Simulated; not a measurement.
# Single-point calculation of NiGe

The run: single-point calculation of NiGe (8 atoms in the cell). Method and program: DFT PBEsol, scalar-relativistic, plane waves, PAW, spin-polarised.

The structure derives from an entry of the Crystallography Open Database. Figures and captions count atoms from 1; the log counts them from 0 in places.

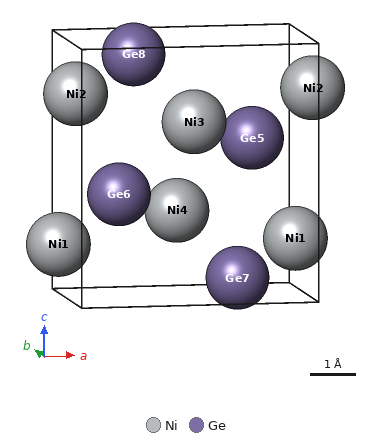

*The structure (spheres-only view of the cell of the calculation, seen slightly off an axis; atoms are numbered from 1 in the order of the input). An atom can appear more than once, as a periodic image.*

### Results in brief

- outcome: converged
- space group (tolerance 0.01 Å): Pnma (62)
- electrons treated: 128
- free energy: −40236.8643 eV
- Fermi energy: 15.343 eV
- gap on the k-point mesh: none (metallic)
- net moment of the cell: 0.00 μB
- integrated absolute moment: 0.00 μB
- pressure: −3.31 GPa
- largest force (length of the vector): 0.143 eV/Å
- hardware: 2 threads of Arm Neoverse V1, 24 GiB of memory available, shared host
- wall time: 44 s (CPU time 85 s)
- peak memory: 0.71 GiB

The program warns: some starting moments were not kept.

### Input file
```yaml
crystal:
  lattice:
    - [5.381, 0.0, 0.0]
    - [0.0, 3.428, 0.0]
    - [0.0, 0.0, 5.811]
  atoms:
    - { symbol: Ni, position: [0.995, 0.75, 0.19], spin: 2.0 }
    - { symbol: Ni, position: [0.005, 0.25, 0.81], spin: 2.0 }
    - { symbol: Ni, position: [0.505, 0.25, 0.69], spin: 2.0 }
    - { symbol: Ni, position: [0.495, 0.75, 0.31], spin: 2.0 }
    - { symbol: Ge, position: [0.812, 0.75, 0.583] }
    - { symbol: Ge, position: [0.188, 0.25, 0.417] }
    - { symbol: Ge, position: [0.688, 0.25, 0.083] }
    - { symbol: Ge, position: [0.312, 0.75, 0.917] }
basis:
  ecutwfc: 420
kpoints:
  mp_grid: { grid: [4, 6, 4] }
hamiltonian:
  xc: pbesol
scf:
  occupations: { method: gaussian, width: 0.1 }
  lower_state_search: "off"
output:
  forces: true
  stress: true
  eigenvalues: true
  populations: true
magnetization:
  spin_polarized: true
```

Command:
```bash
dft run input.yaml --threads 2 --pin off --max-ram 5120MiB --backend cpu --events-out ev --progress --plain --runs-dir out
```

### What the program printed
```
Engine: dft, aarch64-unknown-linux-gnu
Pseudopotentials: kind: paw
Pseudopotential: Ni, paw, valence charge 18, recommended cutoff 420 eV (normal), Ni.paw
Pseudopotential: Ge, paw, valence charge 14, recommended cutoff 420 eV (normal), Ge.paw
Functional definition: PBEsol
  exchange = pbesol_x
  correlation = pbesol_c
Crystal: 8 atoms, lattice volume = 107.190 Å³
Basis set: ecut = 420 eV, 2113 PW (Γ), exchange–correlation on 72×48×80 points (8 copies of the dense FFT grid, shifted against one another)
Bands: 82, of which v1, the nominal top of the filled ones, is band 64 counted from 1 (63 counted from 0)
Symmetry: 8 space group operations
Space group: Pnma (ITA 62), of the structure as read, at distance tolerance 4.8e-5 Å
Magnetic group: BNS 62.441 (UNI 539), of the structure as read, at distance tolerance 4.8e-5 Å
k-points: 36 of 96
Non-local potential: Ni, projectors of the file, l = 0: 3, l = 1: 2, l = 2: 3, l = 3: 1
Non-local potential: Ge, projectors of the file, l = 0: 2, l = 1: 2, l = 2: 3, l = 3: 1
PAW form: soft (Blöchl's): semilocal exchange-correlation on the pseudo side does not see the compensation charge
PAW frozen core: Ni, regenerated for the run's functional, and the local potential with it (the file was generated under x = pbe(κ = 0.804, μ = 0.2195149727645171), c = pbe(β = 0.06672455060314922))
PAW frozen core: Ge, regenerated for the run's functional, and the local potential with it (the file was generated under x = pbe(κ = 0.804, μ = 0.2195149727645171), c = pbe(β = 0.06672455060314922))
PAW one-centre angular grid: Ni, 590 points (default); XC on 64 Gauss nodes
PAW one-centre angular grid: Ge, 590 points (default); XC on 64 Gauss nodes
Initial density: superposition of atomic densities (chi_scale 0.1, normalization cell)
Starting moments: Σ|m| = 8 μB on 4 of 8 sites
Initial wavefunctions: pseudopotential atomic-orbital guess
Functional: x = pbesol(κ = 0.804, μ = 0.12345679012345678), c = pbesol(β = 0.046)
SCF iter   1: F=—  HF=-40236.408011 eV  |F-HF|=—  |Δ(HF+E_count)|=         —  Δρ=1.99e-1 (↑8.85e-2 ↓1.99e-1)  dr2=1.47e1  dr2_m=1.98e1  M=0.872 μB ∫|m|=2.078 μB  β_m=0.30  ethr=3.10e-3  ⟨swp⟩=5.1  Hψ=18768  notcnv=0  defer=118
preconditioner: auto → Kerker (q_TF=auto, 2.810 Å⁻¹)  [metal: Δε(μ)=0.070 eV  Ē_g=18.136 eV  σ=0.100 eV  W_gap=0.35  n_scr=38 (ndim 8)  ℏωp=35.1 eV  f_vac=0.000  D(μ)=1.67/eV (n_scr^D=8)]
spin=Collinear: Kerker preconditioning applied to the charge; magnetization (m = ρ↑ − ρ↓) channel mixes plain (no charge-response kernel on spin).
SCF iter   2: F=—  HF=-40235.026180 eV  |F-HF|=—  |Δ(HF+E_count)|=    1.38e0  Δρ=1.39e-1 (↑1.39e-1 ↓1.18e-1)  dr2=1.34e0  dr2_m=1.59e1  M=1.384 μB ∫|m|=2.807 μB  β_m=0.30  ethr=3.10e-3  ⟨swp⟩=2.5  Hψ=8968  notcnv=0  defer=778
Mixer restart at iter 2: flushing history
spin-set hold released at iteration 2 (the charge has settled, or the pull on large starting moments outlasts its swing): the magnetisation degrees of freedom join the quasi-Newton model from the next iteration; the mixer history was flushed
SCF iter   3: F=—  HF=-40235.743243 eV  |F-HF|=—  |Δ(HF+E_count)|=   7.17e-1  Δρ=1.15e-1 (↑9.40e-2 ↓1.15e-1)  dr2=1.85e0  dr2_m=1.06e1  M=0.925 μB ∫|m|=2.164 μB  β_m=0.65  ethr=1.05e-3  ⟨swp⟩=2.1  Hψ=8394  notcnv=0  defer=778
SCF iter   4: F=—  HF=-40241.462596 eV  |F-HF|=—  |Δ(HF+E_count)|=    5.72e0  Δρ=1.34e-1 (↑1.34e-1 ↓1.00e-1)  dr2=3.59e1  dr2_m=2.93e-1  M=0.364 μB ∫|m|=0.845 μB  β_m=0.25  ethr=1.05e-3  ⟨swp⟩=3.9  Hψ=12309  notcnv=0  defer=778  recentre
SCF iter   5: F=—  HF=-40236.642153 eV  |F-HF|=—  |Δ(HF+E_count)|=    4.82e0  Δρ=5.48e-2 (↑5.48e-2 ↓3.97e-2)  dr2=3.00e-1  dr2_m=2.14e0  M=0.444 μB ∫|m|=1.179 μB  β_m=0.52  ethr=1.05e-3  ⟨swp⟩=3.1  Hψ=12504  notcnv=0  defer=771
SCF iter   6: F=—  HF=-40236.862632 eV  |F-HF|=—  |Δ(HF+E_count)|=   2.20e-1  Δρ=8.91e-3 (↑8.91e-3 ↓1.66e-3)  dr2=4.87e-2  dr2_m=2.19e-2  M=0.015 μB ∫|m|=0.198 μB  β_m=0.76  ethr=2.34e-4  ⟨swp⟩=2.0  Hψ=10386  notcnv=0  defer=764
SCF iter   7: F=—  HF=-40236.864242 eV  |F-HF|=—  |Δ(HF+E_count)|=   1.61e-3  Δρ=1.20e-3 (↑1.20e-3 ↓7.53e-4)  dr2=3.12e-3  dr2_m=9.19e-5  M=-0.001 μB ∫|m|=0.020 μB  β_m=0.76  ethr=3.81e-5  ⟨swp⟩=1.5  Hψ=6183  notcnv=0  defer=764
SCF iter   8: F=—  HF=-40236.864345 eV  |F-HF|=—  |Δ(HF+E_count)|=   1.02e-4  Δρ=7.87e-4 (↑7.21e-4 ↓7.87e-4)  dr2=1.59e-3  dr2_m=7.92e-6  M=-0.001 μB ∫|m|=0.006 μB  β_m=0.88  ethr=2.44e-6  ⟨swp⟩=2.6  Hψ=8467  notcnv=0  defer=764
SCF iter   9: F=—  HF=-40236.864449 eV  |F-HF|=—  |Δ(HF+E_count)|=   1.05e-4  Δρ=7.00e-4 (↑5.59e-4 ↓7.00e-4)  dr2=1.19e-3  dr2_m=5.58e-6  M=0.000 μB ∫|m|=0.003 μB  β_m=0.77  ethr=1.24e-6  ⟨swp⟩=2.0  Hψ=6580  notcnv=0  defer=764
SCF iter  10: F=—  HF=-40236.864264 eV  |F-HF|=—  |Δ(HF+E_count)|=   1.85e-4  Δρ=1.38e-4 (↑6.69e-5 ↓1.38e-4)  dr2=4.28e-5  dr2_m=1.77e-6  M=0.000 μB ∫|m|=0.001 μB  β_m=0.75  ethr=9.33e-7  ⟨swp⟩=2.9  Hψ=8998  notcnv=0  defer=764
SCF iter  11: F=—  HF=-40236.864269 eV  |F-HF|=—  |Δ(HF+E_count)|=   4.98e-6  Δρ=3.94e-5 (↑2.28e-5 ↓3.94e-5)  dr2=2.88e-6  dr2_m=1.86e-7  M=0.000 μB ∫|m|=0.001 μB  β_m=0.87  ethr=3.34e-8  ⟨swp⟩=2.0  Hψ=6170  notcnv=0  defer=764
SCF iter  12: F=—  HF=-40236.864269 eV  |F-HF|=—  |Δ(HF+E_count)|=   1.38e-7  Δρ=1.38e-5 (↑1.38e-5 ↓1.12e-5)  dr2=2.35e-7  dr2_m=9.90e-8  M=-0.000 μB ∫|m|=0.000 μB  β_m=0.87  ethr=2.25e-9  ⟨swp⟩=2.3  Hψ=6938  notcnv=0  defer=764
iter 13 did not close the SCF: its close was put off for a magnetic moment that had not settled (scf_convergence_deferred on its scf_iter line)
SCF iter  13: F=-40236.864269 eV  HF=-40236.864269 eV  |F-HF|=3.05e-8  |Δ(HF+E_count)|=   1.26e-8  Δρ=3.69e-6 (↑3.69e-6 ↓2.01e-6)  dr2=3.04e-8  dr2_m=1.16e-9  M=0.000 μB ∫|m|=0.000 μB  β_m=0.90  ethr=7.81e-11  ⟨swp⟩=9.5  Hψ=23919  notcnv=0
SCF iter  14: F=-40236.864269 eV  HF=-40236.864269 eV  |F-HF|=1.62e-9  |Δ(HF+E_count)|=   3.26e-9  Δρ=8.75e-7 (↑8.75e-7 ↓6.09e-7)  dr2=1.91e-9  dr2_m=2.62e-11  M=-0.000 μB ∫|m|=0.000 μB  ethr=2.38e-11  ⟨swp⟩=2.0  Hψ=13925  notcnv=0
WARN: the starting moments were not kept: the SCF closed with an absolute magnetisation of 9.0e-6 μB, where they sum to 8 μB in size (4 sites). That is at most 0.1 of that sum. Measured as dr2_m measures the in/out step, that magnetisation stands 1.8e-11 eV from none, at or under the dr2_threshold of 1.0e-7 eV: it is no larger than a step whose dr2_m would equal this threshold. The system may hold no moment; this SCF shows only that its start led to no more than that. To try another start: raise the starting moments (crystal.atoms[].spin, magnetization.per_species, magnetization.initial_magnetization, or on a non-collinear deck that types none of these the spinor_matrix: blocks that start its atoms; where the total moment is fixed, keep their sum and leave initial_magnetization as it is; typed ones take the place of any that the run laid by itself, positive ones on a crystal's lanthanoids without a Hubbard term where scf.initial_density.shell_occupations: [] is typed) or, if the notice of its spin-set hold's release reads "site moments contracting" or "site moments show no strong build", lengthen the hold (scf.mixing.spin_hold: { on: { confirm: 4 } }). Each may lead to a state that holds a moment. A second SCF, from the converged charge density, with the starting moments and any scf.initial_density.shell_occupations laid on it anew, would have followed, and was not run: the deck does not ask for one (magnetization.retry_lost_moments is false, the default). To let it run, set magnetization.retry_lost_moments: true and run the deck again, where that key's refused combinations let it; where memory then withholds it, that run's warning says so.
SCF 1 converged in 14 iterations: F = -40236.864269 eV  dr2 = 1.91e-9
  greatest PAW one-centre occupation: 1.001 electrons in one spin orbital (limit 2), on the Ni atom at site 3 (counted from 0), in its partial waves of l = 1
```

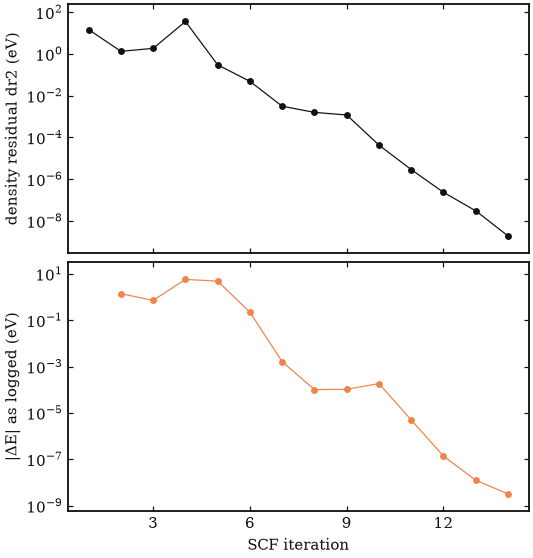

*Convergence of the self-consistent field: density residual dr2 and size of the energy change against the SCF iteration.*

The residual comes down, with one marked jump up, by a factor of about 20, at step 4.

```
SCF converged after 14 iterations
Magnetization: -0.0000 μB (64.0000 up, 64.0000 down)
Absolute magnetization: 0.0000 μB (∫|ρ↑−ρ↓|, with the PAW one-centre terms)
Spin contamination: 0.0000 ħ² per cell (⟨S²⟩ above its minimum at these occupations)
Per-site moments (μB) at R_I (Å): [(-1.0341198743259815e-6, 0.9608992184389613), (-1.034119874265536e-6, 0.9608992184389614), (-1.034119874334431e-6, 0.9608992184389611), (-1.0341198742812084e-6, 0.9608992184389613), (2.770859053297773e-7, 0.9608992184389613), (2.7708590510173546e-7, 0.9608992184389611), (2.770859054045169e-7, 0.9608992184389614), (2.7708590501996634e-7, 0.9608992184389613)]
Free energy (F): -40236.864269 eV
Harris-Foulkes:  -40236.864269 eV  (|F-HF|=1.62e-9)
Internal energy: -40236.857709 eV  (E = F + TS)
E sigma→0 (E₀):  -40236.860989 eV
Entropy (-TS):   -0.006560 eV (-0.820 meV/atom)
Fermi energy:    15.343393 eV
--- Per-component energies (eV) ---
  E_band       = -1582.117625
  E_kinetic    = 1590.744170
  E_local      = -23419.095235  (includes V_loc(G=0)·N_el)
  E_nonlocal   = 4235.974685
  E_hartree    = 10039.988912
  E_xc         = -642.524822
  E_vxc        = -702.625492  (∫ρ·V_xc dr)
  E_paw        = -14307.249593  (= ΣΔE_a)
  E_vpaw       = -3367.091283  (= ΣTr[D̂ρ^β])
  E_aug_tail   = 0.003357  (compensation charges beyond the density's cutoff)
  E_ewald      = -17739.160084
  E_core_change = 4.460900  (= ΣΔE_core)
  E_smearing   = -0.006560  (= −TS)
  E_closure    = 0.000000  (closes the sum)
  Σ components = -40236.864269   (vs F -40236.864269, Δ=0.00e0)
--- Forces (eV/Å), atoms counted from 1 ---
  atom   1  Ni    -0.04536333     0.00000000    -0.01876737
  atom   2  Ni     0.04536333     0.00000000     0.01876737
  atom   3  Ni     0.04536333     0.00000000    -0.01876737
  atom   4  Ni    -0.04536333     0.00000000     0.01876737
  atom   5  Ge    -0.07470661     0.00000000     0.12249647
  atom   6  Ge     0.07470661    -0.00000000    -0.12249647
  atom   7  Ge     0.07470661     0.00000000     0.12249647
  atom   8  Ge    -0.07470661    -0.00000000    -0.12249647
  max |Σ_I F_I| component: 6.94e-18 eV/Å
--- Stress (GPa, compression-positive) ---
       -2.798739       0.000000       0.000000
        0.000000      -4.177031       0.000000
        0.000000       0.000000      -2.958300
  P = ⅓ Tr σ = -3.3114 GPa (-33.114 kbar)
--- Band table (eV; the first three rows and the last of 72) ---
  k-point 0 ↑: bands = ["-87.8678", "-87.8656", "-87.8653", "-87.8631", "-48.4688", "-48.4670", "-48.4507", "-48.4484", "-48.4208", "-48.4189", "-48.4138", "-48.4107", "-48.4035", "-48.4004", "-48.3896", "-48.3871", "-9.3057", "-9.2944", "-9.2828", "-9.2808", "-9.2571", "-9.2424", "-9.2402", "-9.2377", "-9.2280", "-9.2266", "-9.2232", "-9.2149", "-9.2107", "-9.2097", "-9.2028", "-9.1973", "-9.1969", "-9.1912", "-9.1893", "-9.1882", "2.3418", "5.4476", "6.7206", "6.8419", "9.0331", "9.5123", "11.4790", "11.7006", "11.8655", "11.9166", "11.9730", "12.2132", "12.2292", "12.6548", "12.6963", "12.9133", "12.9996", "13.2391", "13.3973", "13.4212", "13.5132", "13.5546", "13.6199", "13.6342", "13.6741", "14.2837", "14.4945", "14.6126", "15.9891", "16.1034", "19.3822", "19.5271", "19.7967", "20.0661", "20.1653", "21.2042", "22.0347", "22.1180", "22.3942", "22.8920", "24.5469", "24.7194", "24.7603", "25.4260", "25.7643", "27.1834"]
  k-point 1 ↑: bands = ["-87.8676", "-87.8663", "-87.8645", "-87.8633", "-48.4684", "-48.4672", "-48.4504", "-48.4488", "-48.4205", "-48.4192", "-48.4134", "-48.4113", "-48.4029", "-48.4007", "-48.3892", "-48.3875", "-9.3040", "-9.2960", "-9.2817", "-9.2805", "-9.2563", "-9.2466", "-9.2378", "-9.2337", "-9.2296", "-9.2253", "-9.2233", "-9.2145", "-9.2127", "-9.2084", "-9.2005", "-9.2004", "-9.2001", "-9.1903", "-9.1893", "-9.1891", "2.6059", "4.5330", "6.9674", "7.2148", "8.8619", "10.4160", "10.6120", "11.7373", "11.7532", "11.9458", "12.0288", "12.2763", "12.3833", "12.7350", "12.7385", "12.8125", "12.9547", "13.2042", "13.3013", "13.3301", "13.3678", "13.5086", "13.6178", "13.6524", "14.0157", "14.0205", "14.5674", "15.3255", "16.3523", "16.6305", "18.0592", "18.7642", "19.4272", "19.9491", "20.4940", "21.2082", "22.0394", "22.5059", "22.5929", "23.0564", "24.2742", "24.8053", "24.9434", "25.2151", "25.4059", "25.5191"]
  k-point 2 ↑: bands = ["-87.8671", "-87.8671", "-87.8638", "-87.8638", "-48.4677", "-48.4677", "-48.4497", "-48.4497", "-48.4199", "-48.4199", "-48.4124", "-48.4124", "-48.4017", "-48.4017", "-48.3883", "-48.3883", "-9.2999", "-9.2999", "-9.2804", "-9.2804", "-9.2528", "-9.2528", "-9.2336", "-9.2336", "-9.2240", "-9.2240", "-9.2235", "-9.2235", "-9.2070", "-9.2070", "-9.2056", "-9.2056", "-9.1936", "-9.1936", "-9.1895", "-9.1895", "3.3741", "3.3741", "7.2483", "7.2483", "9.3942", "9.3942", "11.4481", "11.4481", "12.0781", "12.0781", "12.1690", "12.1690", "12.5755", "12.5755", "12.7364", "12.7364", "13.0299", "13.0299", "13.1054", "13.1054", "13.5694", "13.5694", "13.5862", "13.5862", "14.0373", "14.0373", "15.1255", "15.1255", "16.5964", "16.5964", "18.0014", "18.0014", "19.7093", "19.7093", "21.0860", "21.0860", "21.6700", "21.6700", "23.5858", "23.5858", "23.6939", "23.6939", "23.9389", "23.9389", "26.1713", "26.1713"]
  k-point 35 ↓: bands = ["-87.8653", "-87.8653", "-87.8653", "-87.8653", "-48.4601", "-48.4601", "-48.4601", "-48.4601", "-48.4085", "-48.4085", "-48.4085", "-48.4085", "-48.4034", "-48.4034", "-48.4034", "-48.4034", "-9.2859", "-9.2859", "-9.2859", "-9.2859", "-9.2467", "-9.2467", "-9.2467", "-9.2467", "-9.2163", "-9.2163", "-9.2163", "-9.2163", "-9.2037", "-9.2037", "-9.2037", "-9.2037", "-9.1888", "-9.1888", "-9.1888", "-9.1888", "6.3826", "6.3826", "6.3826", "6.3826", "9.2635", "9.2635", "9.2635", "9.2635", "12.1757", "12.1757", "12.1757", "12.1757", "12.4346", "12.4346", "12.4346", "12.4346", "13.1365", "13.1365", "13.1365", "13.1365", "13.5671", "13.5671", "13.5671", "13.5671", "13.8198", "13.8198", "13.8198", "13.8198", "17.7833", "17.7833", "17.7833", "17.7833", "18.6374", "18.6374", "18.6374", "18.6374", "21.3680", "21.3680", "21.3680", "21.3680", "22.4179", "22.4179", "22.4179", "22.4179", "28.2732", "28.2732"]
--- Löwdin populations: 8 sites ---
  site symbol       q [e]    m [muB]
     0     Ni     17.4737    -0.0000
     1     Ni     17.4737    -0.0000
     2     Ni     17.4737    -0.0000
     3     Ni     17.4737    -0.0000
     4     Ge     14.3457     0.0000
     5     Ge     14.3457     0.0000
     6     Ge     14.3457     0.0000
     7     Ge     14.3457     0.0000
  spilling = 0.005643 (of n_electrons = 128.000000)
```

### File populations.tsv
```
# site	symbol	l	j	q_up	q_dn
# orbitals = lowdin
# n_electrons = 128.000000
# spilling = 0.005643
0	Ni	0_3S	-	0.994395	0.994395
0	Ni	0_4S	-	0.276802	0.276802
0	Ni	1_3P	-	2.996799	2.996799
0	Ni	2_3D	-	4.468869	4.468870
1	Ni	0_3S	-	0.994395	0.994395
1	Ni	0_4S	-	0.276802	0.276802
1	Ni	1_3P	-	2.996799	2.996799
1	Ni	2_3D	-	4.468869	4.468870
2	Ni	0_3S	-	0.994395	0.994395
2	Ni	0_4S	-	0.276802	0.276802
2	Ni	1_3P	-	2.996799	2.996799
2	Ni	2_3D	-	4.468869	4.468870
3	Ni	0_3S	-	0.994395	0.994395
3	Ni	0_4S	-	0.276802	0.276802
3	Ni	1_3P	-	2.996799	2.996799
3	Ni	2_3D	-	4.468869	4.468870
4	Ge	0_4S	-	0.765423	0.765423
4	Ge	1_4P	-	1.408591	1.408590
4	Ge	2_3D	-	4.998834	4.998834
5	Ge	0_4S	-	0.765423	0.765423
5	Ge	1_4P	-	1.408591	1.408590
5	Ge	2_3D	-	4.998834	4.998834
6	Ge	0_4S	-	0.765423	0.765423
6	Ge	1_4P	-	1.408591	1.408590
6	Ge	2_3D	-	4.998834	4.998834
7	Ge	0_4S	-	0.765423	0.765423
7	Ge	1_4P	-	1.408591	1.408590
7	Ge	2_3D	-	4.998834	4.998834
```

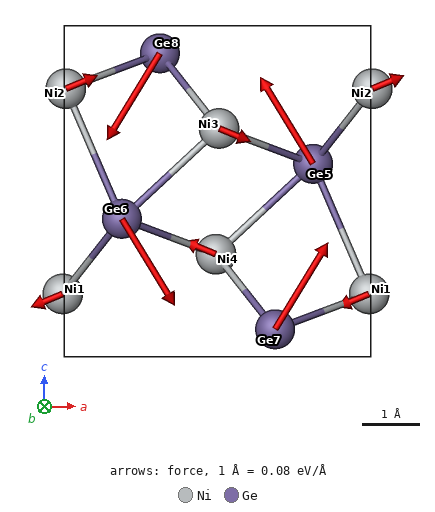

*Forces on the atoms as red arrows (ball-and-stick view of the cell of the calculation, along the b axis; atoms are numbered from 1 in the order of the input).*

The largest act on all 4 Ge atoms (0.14 eV/Å); all 4 Ni atoms (0.05 eV/Å). The geometry is not a stationary point of this energy.

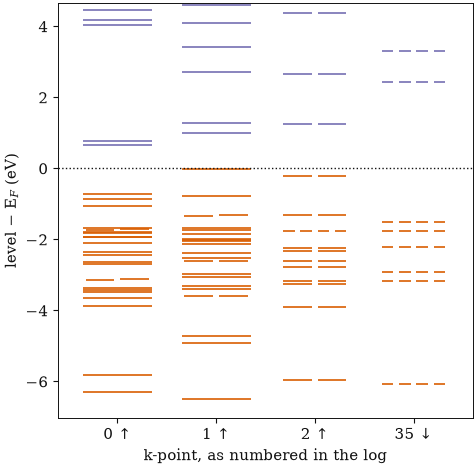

*Kohn–Sham levels near the Fermi level (dotted) at the few k-points that the log prints; levels within 0.02 eV of each other stand side by side.*

The system is metallic on the full mesh.
